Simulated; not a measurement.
**MnRh: density, localisation and related maps**

```
Mn Rh
1.0
     2.89757    0.00000    0.00000
     0.00000    2.89757    0.00000
     0.00000    0.00000    2.89757
Mn Rh
1 1
Direct
  0.00000 0.00000 0.00000
  0.50000 0.50000 0.50000
```

Space group Pm-3m; computed pressure about 15 GPa in this cell; spin-polarised.

Computed with an electronic-structure code, DFT LDA, scalar-relativistic, plane waves, PAW.

The density is the valence pseudo-density of a PAW calculation; it isn't the true density close to the nuclei.

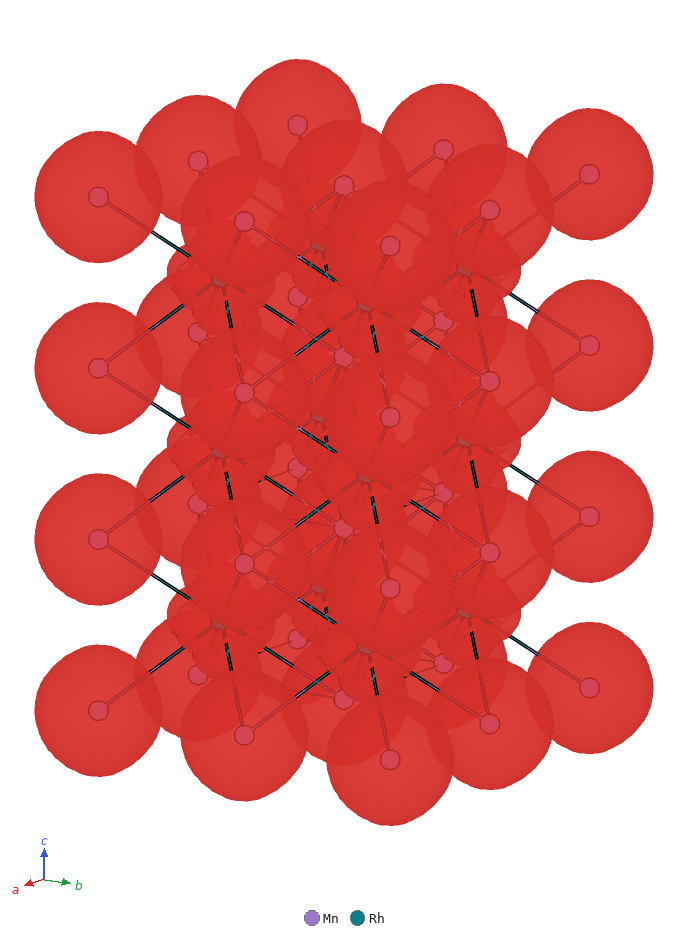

Figure 1. Isosurfaces of the magnetisation density (up minus down) at +0.08 (red) and −0.08 e/Å³ (blue), seen at an oblique angle. Sticks mark near contacts.

Describe the spin distribution.

The spin density sits on Mn: +3.1 μB in one cell of 2 atoms, with smaller moments on other sites: Rh (up to +0.63 μB): parallel moments (a ferromagnetic arrangement) in this solution. The cell of the calculation (2 atoms) carries 3.9 μB of net spin moment. Only one sign reaches the isovalue.

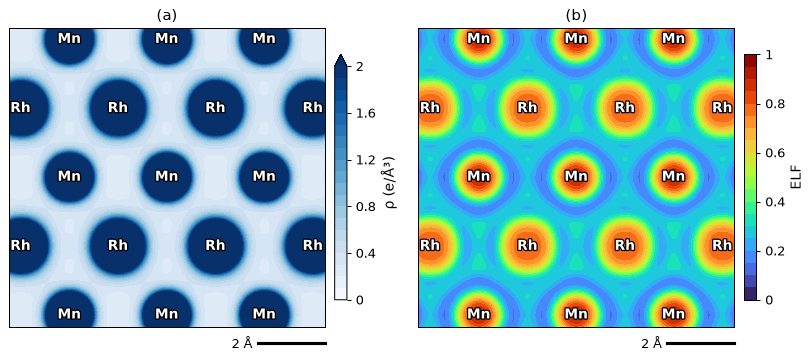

Figure 2. (a) valence pseudo-density; (b) ELF on the (11̄0) plane of the conventional cell.

Read the bonding off the picture.

The plane passes through Mn and Rh nuclei.
Mn–Rh (2.51 Å): ρ at the midpoint is about 0.42 e/Å³; the ELF is about 0.25 at the midpoint; no localised pair shows between them.
Between the atoms the lowest density in this plane is 0.23 e/Å³.
The features right at Mn and Rh lie inside the PAW spheres, where the map follows smoothed inner orbitals and isn't to be read closely.

Does the calculation make it a metal, or give it a gap?

It is metallic or semimetallic at this level of theory: no gap opens.

Run time: the LDA cell relaxation behind this (2 atoms in its input) took 49 s on one thread of Arm Neoverse V1, with a peak memory of 0.41 GiB. Command: `dft run input.yaml --threads 1 --pin off --max-ram 3072MiB --backend cpu --events-out ev --progress --plain --runs-dir out`. The host was shared, and the program was a development build.
